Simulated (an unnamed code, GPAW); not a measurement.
# WSeS (model structure) sheet: optical absorption, part 2 of 2

Aim: how much light one layer of WSeS (model structure) absorbs, and at which energies. The structure is a model built here, which may or may not match a known phase. The cell is first relaxed with the unnamed code.

GPAW 26.7.0; DFT, PBE, plane-wave PAW (GPAW data sets), scalar-relativistic, RPA, optical limit.

So far: Set-up; Relaxation.

## 3. Ground state

First the ground state: is it a metal or has it a gap?

This step: DFT, PBE, plane-wave PAW (GPAW data sets), scalar-relativistic, ground state (GPAW 26.7.0).

The cell differs from the one that the last finished run ended in (c 30.335 → 19.207 Å).

Input file gs.py:

```python
from ase import Atoms
from ase.dft.bandgap import bandgap
from gpaw import GPAW, PW, FermiDirac

atoms = Atoms(['W', 'Se', 'S'],
              cell=[[3.252977318418, 0.000000002786, 0.000000000000],
                    [-1.626488661621, 2.817160994292, 0.000000000000],
                    [0.000000000000, 0.000000000000, 19.206531510000]],
              scaled_positions=[[0.000000000000, 1.000000000000, 0.504562786200],
                                [0.666666666667, 0.333333333333, 0.415414610200],
                                [0.666666666667, 0.333333333333, 0.584585389800]],
              pbc=[True, True, False])
atoms.calc = GPAW(mode=PW(500), xc='PBE', kpts={'size': (8, 8, 1), 'gamma': True},
                  occupations=FermiDirac(0.05), maxiter=150, txt='gs.txt')
print('energy (eV)', atoms.get_potential_energy())
print('Fermi level (eV)', atoms.calc.get_fermi_level())
print('valence electrons', atoms.calc.get_number_of_electrons())
print('gap (eV)', bandgap(atoms.calc, output=None)[0])
print('direct gap (eV)', bandgap(atoms.calc, direct=True, output=None)[0])
atoms.calc.write('gs.gpw')
```

Launch:

```bash
OMP_NUM_THREADS=1 python gs.py
```

Numbers of over 12 decimals in the logs are rounded to 6 here.

The log of the run:

```text
__  _  _
 | _ |_)|_||  |
 |__||  | ||/\| - 26.7.0

Versions:
  Python: 3.12.14
  ASE:    3.29.0
  Numpy:  2.5.5
  Scipy:  1.18.1
  Libxc:  7.0.0

Input parameters:
  mode=PW(ecut=500.0),
  kpts=MonkhorstPack(size=(8, 8, 1), gamma=True),
  maxiter=150,
  occupations=Occupations(name='fermi-dirac', width=0.05, fixmagmom=False),
  xc=XC(name='PBE')

Diagonalizing LCAO Hamiltonian
Converting LCAO to pw mode

               S
         W

               Se

Atoms  # Å, Bohr magnetons
|   | symbol |         x |        y |         z |    initial magnetic moments |
| 0 |      W | -1.626489 | 2.817161 |  9.690901 | ( 0.0000,  0.0000,  0.0000) |
| 1 |     Se |  1.626489 | 0.939054 |  7.978674 | ( 0.0000,  0.0000,  0.0000) |
| 2 |      S |  1.626489 | 0.939054 | 11.227858 | ( 0.0000,  0.0000,  0.0000) |

Unit cell  # Å
| periodic |         x |        y |         z |   lengths |     angles |
|      yes |  3.252977 | 0.000000 |  0.000000 |  3.252977 |  90.000000 |
|      yes | -1.626489 | 2.817161 |  0.000000 |  3.252977 |  90.000000 |
|       no |  0.000000 | 0.000000 | 19.206532 | 19.206532 | 120.000000 |

Number of symmetries: 6
Symmetry operations  # r_c * U_cc + t_c -> r_c
|   | kind |            matrix            |
| 0 |  σ   |  1, 1, 0,  0,-1, 0,  0, 0, 1 |
| 1 |  E   |  1, 0, 0,  0, 1, 0,  0, 0, 1 |
| 2 |  C3  |  0, 1, 0, -1,-1, 0,  0, 0, 1 |
| 3 |  σ   |  0,-1, 0, -1, 0, 0,  0, 0, 1 |
| 4 |  σ   | -1, 0, 0,  1, 1, 0,  0, 0, 1 |
| 5 |  C3  | -1,-1, 0,  1, 0, 0,  0, 0, 1 |

BZ-sampling:
  Number of BZ points: 64
  Number of IBZ points: 10

  Monkhorst-Pack size: [8, 8, 1]
  Monkhorst-Pack shift: [0.0625, 0.0625, 0.0]

K-points  # in reciprocal-cell coordinates
|   |                                coordinates |     weight |
| 0 | (  0.00000000,   0.00000000,   0.00000000) | 0.01562500 |
| 1 | (  0.12500000,   0.00000000,   0.00000000) | 0.09375000 |
| 2 | (  0.25000000,  -0.12500000,   0.00000000) | 0.09375000 |
| 3 | (  0.25000000,   0.00000000,   0.00000000) | 0.09375000 |
| 4 | (  0.37500000,  -0.12500000,   0.00000000) | 0.18750000 |
| 5 | (  0.37500000,   0.00000000,   0.00000000) | 0.09375000 |
| 6 | (  0.37500000,   0.37500000,   0.00000000) | 0.09375000 |
| 7 | (  0.50000000,   0.25000000,   0.00000000) | 0.09375000 |
| 8 | (  0.50000000,   0.37500000,   0.00000000) | 0.18750000 |
| 9 | (  0.50000000,   0.50000000,   0.00000000) | 0.04687500 |

Plane wave coefficients: 4506
Cutoff: 500.0 eV

Spin-components: 1 (collinear spins)
Bands:           20
Projectors:      16
Spin-degeneracy: 2
Datatype:        complex128

Parallelization:
  kpt:    1
  domain: 1
  band:   1

Density:
  Valence electrons: 26.0
  Components: 1
  Grid points: [ 18  18 100]
  Charge: 0.0  # |e|

Potential:
  Grid points: [ 18  18 100]

species:
  W:
    name:    Tungsten
    id:
    Z:       74.0
    valence: 14
    core:    60
    charge:  0.0  # [|e|]
    compensation charges:
      type: gauss
      rc: 0.40  # [Å]
      lmax: 2
    cutoffs:
      filter: 2.36  # [Å]
      core: 3.02  # [Å]
    projectors
    | kind |    occ | energy [eV] | rcut [Å] |
    |   5s |  2.000 |     -78.830 |    1.344 |
    |   6s |  2.000 |      -5.697 |    1.344 |
    |   5p |  6.000 |     -43.233 |    1.355 |
    |   6p |  0.000 |      -1.367 |    1.355 |
    |   5d |  4.000 |      -4.494 |    1.228 |
    |    d |        |      22.717 |    1.228 |

    Using partial waves for W as LCAO basis

  Se:
    name:    Selenium
    id:
    Z:       34.0
    valence: 6
    core:    28
    charge:  0.0  # [|e|]
    compensation charges:
      type: gauss
      rc: 0.27  # [Å]
      lmax: 2
    cutoffs:
      filter: 1.77  # [Å]
      core: 2.67  # [Å]
    projectors
    | kind |    occ | energy [eV] | rcut [Å] |
    |   4s |  2.000 |     -17.277 |    0.847 |
    |   4p |  4.000 |      -6.512 |    1.005 |
    |    s |        |       9.935 |    0.847 |
    |    p |        |      20.699 |    1.005 |
    |    d |        |       0.000 |    0.847 |

    Using partial waves for Se as LCAO basis

  S:
    name:    Sulfur
    id:
    Z:       16.0
    valence: 6
    core:    10
    charge:  0.0  # [|e|]
    compensation charges:
      type: gauss
      rc: 0.24  # [Å]
      lmax: 2
    cutoffs:
      filter: 1.77  # [Å]
      core: 1.66  # [Å]
    projectors
    | kind |    occ | energy [eV] | rcut [Å] |
    |   3s |  2.000 |     -17.254 |    0.974 |
    |   3p |  4.000 |      -7.008 |    0.979 |
    |    s |        |       9.957 |    0.974 |
    |    p |        |      20.203 |    0.979 |
    |    d |        |       0.000 |    0.900 |

    Using partial waves for S as LCAO basis

Reference energy: -515732.823683  # eV

eigensolver:
  PPCG
  Converge bands: occupied
  niter=2

density mixing:
  MSR1-Mixer
  Pratt-step length: 0.05
  Maximum mixing coefficient: 0.75
  Old densities: 10
  SVD Regularization: 0.005
  Good broyden scale: 1.0
  Trust region scale: 1.0
  Backstep threshold: 4.0
  History deletion threshold: 6.0
  Fourier metric: weight=20.0, sigma=0.015

occupation numbers:
  Fermi-Dirac:
    width: 0.0500  # eV

poisson solver:
  ecut: 4000.0  # eV

xc functional:
  name: PBE with 2 nearest neighbor stencil

convergence criteria:
- Maximum [total energy] change in last 3 cyles: 0.0005 eV / valence electron
- Maximum integral of absolute [dens]ity change: 0.0001 electrons / valence electron
- Maximum integral of absolute [eigenst]ate change: 4e-08 eV^2 / valence electron
maximum number of iterations: 150

SCF iterations
|iter     |      energy | eigst |  dens |
|iter:   1||  -21.509545 | +0.07 |       |
|iter:   2||  -21.460595 | -1.58 | -1.19 |
|iter:   3||  -21.435856 | -1.40 | -1.23 |
|iter:   4||  -21.298281 | -1.60 | -1.50 |
|iter:   5||  -21.234585 | -2.12 | -1.67 |
|iter:   6||  -21.221919 | -2.62 | -1.91 |
|iter:   7||  -21.219528 | -3.33 | -2.19 |
|iter:   8||  -21.219541c| -4.35 | -3.04 |
|iter:   9||  -21.219544c| -4.93 | -3.58 |
|iter:  10||  -21.219545c| -5.40 | -4.25c|
|iter:  11||  -21.219545c| -5.80 | -4.88c|
|iter:  12||  -21.219545c| -6.21 | -5.36c|
|iter:  13||  -21.219545c| -6.59 | -5.97c|
|iter:  14||  -21.219545c| -7.02 | -6.38c|
|iter:  15||  -21.219545c| -7.38 | -6.72c|
|iter:  16||  -21.219545c| -7.65c| -6.83c|

Converged in 16 steps
Energy contributions relative to reference atoms: (reference = -515732.823683)

Energy contributions:
  Kinetic:          16.018333
  Coulomb:         -18.002931
  Zero:              0.028031
  External:          0.000000
  Xc:              -19.262978
  Entropy:          -0.000000
  Spinorbit:         0.000000
  ----------------------------
  Free energy:     -21.219545
  Extrapolated:    -21.219545

dipole moment: (-2.203054, -12.702491, -0.051103)  # |e|*Ang

Fermi level: -0.107
Eigenvalues  # (at kpt = [0.000, 0.000, 0.000])
| band index |      eig [eV] | occ [0-2] |
|          0 |       -74.815 |     2.000 |
|        ... |               |           |
|          5 |       -14.226 |     2.000 |
|          6 |        -7.151 |     2.000 |
|          7 |        -3.670 |     2.000 |
|          8 |        -3.670 |     2.000 |
|          9 |        -3.183 |     2.000 |
|         10 |        -2.256 |     2.000 |
|         11 |        -2.256 |     2.000 |
|         12 |        -1.048 |     2.000 |
|         13 |         1.909 |     0.000 |
|         14 |         1.909 |     0.000 |
|         15 |         2.152 |     0.000 |
|         16 |         2.152 |     0.000 |
|         17 |         3.488 |     0.000 |
|         18 |         4.222 |     0.000 |
|         19 |         4.339 |     0.000 |

Gap: 1.981 eV
Transition (v -> c):
  (s=0, k=0, n=12, [0.00, 0.00, 0.00]) -> (s=0, k=6, n=13, [0.38, 0.38, 0.00])
Direct/indirect transitions are different
Direct gap: 2.076 eV
Transition at: (s=0, k=6, n=12, [0.38, 0.38, 0.00])
vacuum-level: 4.440  # V

--- standard output ---
energy (eV) -21.219545
Fermi level (eV) -0.107255
valence electrons 26.0
gap (eV) 1.981475
direct gap (eV) 2.075507
```

This step gave:

```
energy                 : -21.22 eV
Fermi energy           : -0.1073 eV
gap on the k-mesh      : 1.981 eV
direct gap on the mesh : 2.076 eV
electrons              : 26
```

There is a gap, 1.98 eV on this mesh (points off the mesh can give less), so no carriers' term is needed.

## 4. Bands for the response

The response needs many more empty bands than the density does.

This step: DFT, PBE, plane-wave PAW (GPAW data sets), scalar-relativistic, bands at fixed density (GPAW 26.7.0).

Input file nscf.py:

```python
from ase.dft.bandgap import bandgap
from gpaw import GPAW, FermiDirac

calc = GPAW('gs.gpw').fixed_density(kpts={'size': (24, 24, 1), 'gamma': True}, nbands=52, convergence={'bands': 46},
                                    occupations=FermiDirac(0.001), txt='nscf.txt')
print('gap (eV)', bandgap(calc, output=None)[0])
print('direct gap (eV)', bandgap(calc, direct=True, output=None)[0])
print('top band over the Fermi level (eV)', min(calc.get_eigenvalues(kpt=k)[45] for k in range(len(calc.get_ibz_k_points()))) - calc.get_fermi_level())
calc.write('full.gpw', mode='all')
```

Launch:

```bash
OMP_NUM_THREADS=1 python nscf.py
```

The log of the run:

```text
Diagonalizing LCAO Hamiltonian
Converting LCAO to pw mode
convergence criteria:
- Maximum integral of absolute [eigenst]ate change: 4e-08 eV^2 / valence electron
maximum number of iterations: 150

SCF iterations
|iter     |      energy | eigst |  dens |
|iter:   1||             | +3.43 |       |
|iter:   2||             | +2.02 |       |
|iter:   3||             | +1.03 |       |
|iter:   4||             | -0.05 |       |
|iter:   5||             | -1.07 |       |
|iter:   6||             | -1.96 |       |
|iter:   7||             | -2.78 |       |
|iter:   8||             | -3.56 |       |
|iter:   9||             | -4.25 |       |
|iter:  10||             | -4.85 |       |
|iter:  11||             | -5.39 |       |
|iter:  12||             | -5.85 |       |
|iter:  13||             | -6.29 |       |
|iter:  14||             | -6.70 |       |
|iter:  15||             | -7.08 |       |
|iter:  16||             | -7.45c|       |
SCF steps: 16
  __  _  _
 | _ |_)|_||  |
 |__||  | ||/\| - 26.7.0

Versions:
  Python: 3.12.14
  ASE:    3.29.0
  Numpy:  2.5.5
  Scipy:  1.18.1
  Libxc:  7.0.0

Input parameters:
  mode=PW(ecut=500.0),
  convergence={'bands': 46},
  gpts=array([ 18,  18, 100]),
  kpts=MonkhorstPack(size=(24, 24, 1), gamma=True),
  maxiter=150,
  nbands=52,
  occupations=Occupations(name='fermi-dirac', width=0.001, fixmagmom=False),
  parallel={},
  xc=XC(name='PBE')

--- standard output ---
gap (eV) 1.690769
direct gap (eV) 1.690769
top band over the Fermi level (eV) 17.236371
```

Numbers from this step:

```
gap on the k-mesh      : 1.691 eV
direct gap on the mesh : 1.691 eV
```

## 5. Dielectric function, RPA

Local fields let the induced charge screen the field inside the cell, which as a rule lowers ε, most along directions where the density is uneven.

This step: DFT, PBE, plane-wave PAW (GPAW data sets), scalar-relativistic, RPA, optical limit (GPAW 26.7.0).

Input file df.py:

```python
from gpaw.response.df import DielectricFunction

df = DielectricFunction('full.gpw', frequencies={'type': 'nonlinear', 'domega0': 0.03, 'omega2': 8},
                        ecut=30,
                        eta=0.2,
                        nbands=46,
                        truncation='2D',
                        txt='df.txt')
for direction in ['x', 'z']:
    df.get_polarizability(xc='RPA', direction=direction, filename=f'df_{direction}.csv')
```

Launch:

```bash
OMP_NUM_THREADS=1 python df.py
```

The log of the run:

```text
Using integrator: PointIntegrator
NonLinearFrequencyDescriptor(from 0.000 to 97.120 eV, 538 points)
Nonperiodic BCs:  [False False  True]
Using integrator: PointIntegrator
NonLinearFrequencyDescriptor(from 0.000 to 97.120 eV, 538 points)
Nonperiodic BCs:  [False False  True]

Calculating chi0 body with:
    Ground state adapter containing:
    Number of spins: 1
    Number of kpoints: 576
    Number of irreducible kpoints: 61
    Number of completely occupied states: 13
    Number of partially occupied states: 13

    Linear response parametrization:
    q_c: [0.0, 0.0, 0.0]
    Number of frequency points: 538
    Planewave cutoff: 30.0
    Number of bands: 46
    Number of planewaves: 83
    Broadening (eta): 0.2

Integrating chi0 body.

Symmetries of q_c:
    Direct symmetries (Uq -> q): 6
    Indirect symmetries (TUq -> q): 6
In total 12 allowed symmetries.

61 groups of equivalent kpoints. 89.409722% reduction.

Integral kind: spectral function

Calculating chi0 optical extensions with:
    Ground state adapter containing:
    Number of spins: 1
    Number of kpoints: 576
    Number of irreducible kpoints: 61
    Number of completely occupied states: 13
    Number of partially occupied states: 13

    Linear response parametrization:
    Number of frequency points: 538
    Planewave cutoff: 30.0
    Number of bands: 46
    Number of planewaves: 83
    Broadening (eta): 0.2
Integrating chi0 head and wings.

Symmetries of q_c:
    Direct symmetries (Uq -> q): 6
    Indirect symmetries (TUq -> q): 6
In total 12 allowed symmetries.

61 groups of equivalent kpoints. 89.409722% reduction.

Integral kind: spectral function wings
```

Read-outs, printed or worked out from the files:

| Item | Value |
| --- | --- |
| static polarisability along x | 6.085 Å |
| strongest absorbance peak | 4.049 eV |
| peak absorbance | 16.17 % |

Some rows of df_x.csv (energy; Re and Im without local fields; Re and Im with them):

```text
0.000000, 6.439702, 0.000000, 6.085005, 0.000000
0.460735, 6.561147, 0.111781, 6.196269, 0.102172
0.943989, 7.006568, 0.290821, 6.602197, 0.263285
1.451455, 8.122305, 0.872064, 7.606672, 0.769299
1.984998, 8.651975, 2.947862, 8.147892, 2.565903
2.546682, 8.911318, 6.994748, 8.983555, 5.916478
3.138794, 4.142402, 8.304885, 4.702471, 8.786742
3.763875, 2.798001, 6.953239, 2.335184, 7.125060
4.424758, 0.300060, 6.477644, -0.074642, 6.328129
5.124608, 0.382594, 5.149634, -0.059703, 4.746214
5.866977, -0.666213, 4.613959, -0.713345, 4.179077
6.655862, -1.468318, 3.946013, -1.294199, 3.743444
7.495775, -1.420772, 2.294466, -1.457982, 2.193595
8.391833, -1.070764, 2.039025, -1.158483, 1.918641
9.349861, -0.579413, 2.065928, -0.735766, 1.758095
10.376517, -0.730625, 2.108229, -0.687916, 1.697756
11.479449, -1.157111, 1.796360, -0.983587, 1.517586
12.667487, -1.247598, 1.395560, -0.991279, 1.182794
13.950874, -1.119766, 0.952421, -0.903362, 0.812846
15.341572, -1.075542, 0.682583, -0.853326, 0.637468
16.853625, -0.961416, 0.474000, -0.712659, 0.432264
```

Values under the direct gap are tails of Lorentzian lines. Absorbance of the free sheet, E ∥ x against photon energy; read off at these points:

```tsv
photon energy (eV)	absorbance of the free sheet, E ∥ x (%)
0	0
1	0.185
2	3.20
3	13.8
4	16.1
5	12.8
6	13.3
7	13.2
8	9.47
9	8.75
10	9.60
11	10.9
12	9.19
13	8.41
14	6.77
15	6.09
16	5.50
17	4.38
```

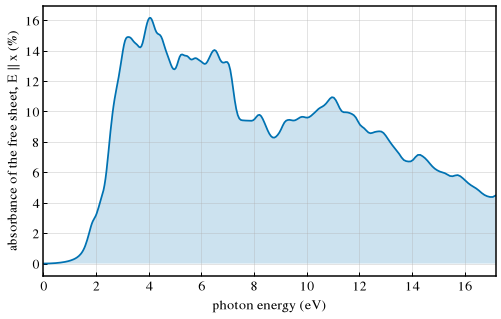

Absorbance of the free sheet, E ∥ x against photon energy.

Values under the direct gap are tails of Lorentzian lines. Table of Im polarisability per area by photon energy; read off at these points:

```tsv
photon energy (eV)	E ∥ x (Å)	E ∥ z (Å)
0.0	0	0
2.0	2.60	0.00149
3.1	8.79	0.00661
4.0	7.60	0.0127
6.0	4.03	0.0369
8.0	2.06	0.0649
10.0	1.67	0.0882
12.0	1.33	0.123
14.0	0.817	0.159
16.0	0.572	0.200
```

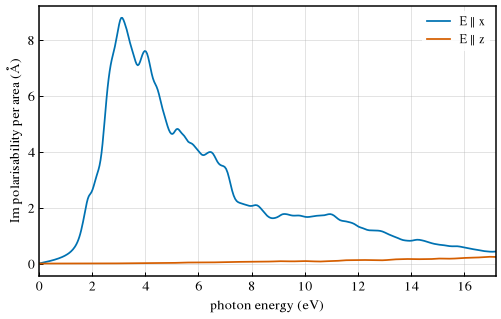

Im polarisability per area against photon energy.

Re polarisability per area against photon energy:

```tsv
photon energy (eV)	E ∥ x (Å)	E ∥ z (Å)
0	6.08	0.391
2	8.17	0.397
4	1.44	0.413
6	-0.765	0.432
8	-1.07	0.448
10	-0.722	0.453
12	-1.07	0.489
14	-0.890	0.512
16	-0.825	0.583
```

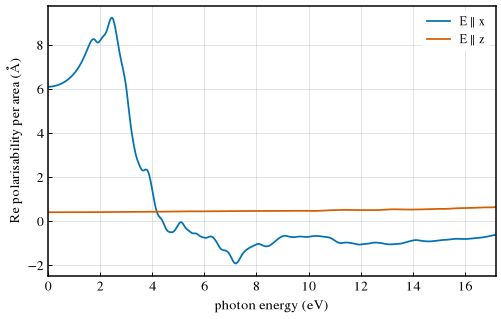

Re polarisability per area, plotted against photon energy.

The most distinct maxima of the absorbance of the free sheet, E ∥ x lie at 4.07 and 10.95 eV, the highest at 4.07 eV. 

## 6. Outcome

- static polarisability along x: 6.08 Å
- strongest absorbance peak: 4.05 eV
- peak absorbance: 16.2 %

**Reading.** At this level (PBE, RPA) the WSeS sheet has a static in-plane polarisability of 6.08 Å and absorbs 4.6 % of green light at normal incidence. In the base run the highest peak of the absorbance is 16.2 % of normally incident light, at 4.05 eV (E ∥ x, up to 17 eV). On the mesh the gap is 1.69 eV and the least direct gap 1.69 eV. Excitons and phonon-assisted transitions are missing; PBE gaps are as a rule too small, which pulls the onset down and the polarisability up. Spin-orbit coupling is left out although heavy atoms are present. The sum runs over mesh points, so small or evenly spaced maxima can still be ripples of the mesh. The curves end at 17 eV, about where the summed bands run out. GPAW gives the polarisability directly, with the Coulomb interaction cut off across the sheet. In this version of GPAW the matrix elements of the optical limit are incomplete, which can lower ε − 1 by up to a tenth where first-row anions or d states rule, and shift it by more in d metals.

[Machine, clock and banner lines and Python warnings are left out of the logs.]

[Logs are printed without paths, hosts, clocks, repeated set-up lines and the standing remarks that a program may print on its own settings, such as how far it seeks lower states.]

[Hosts, paths, dates, database ids (printed as entryN), source tags and the programs' standing remarks are cut or masked in the printed files.]
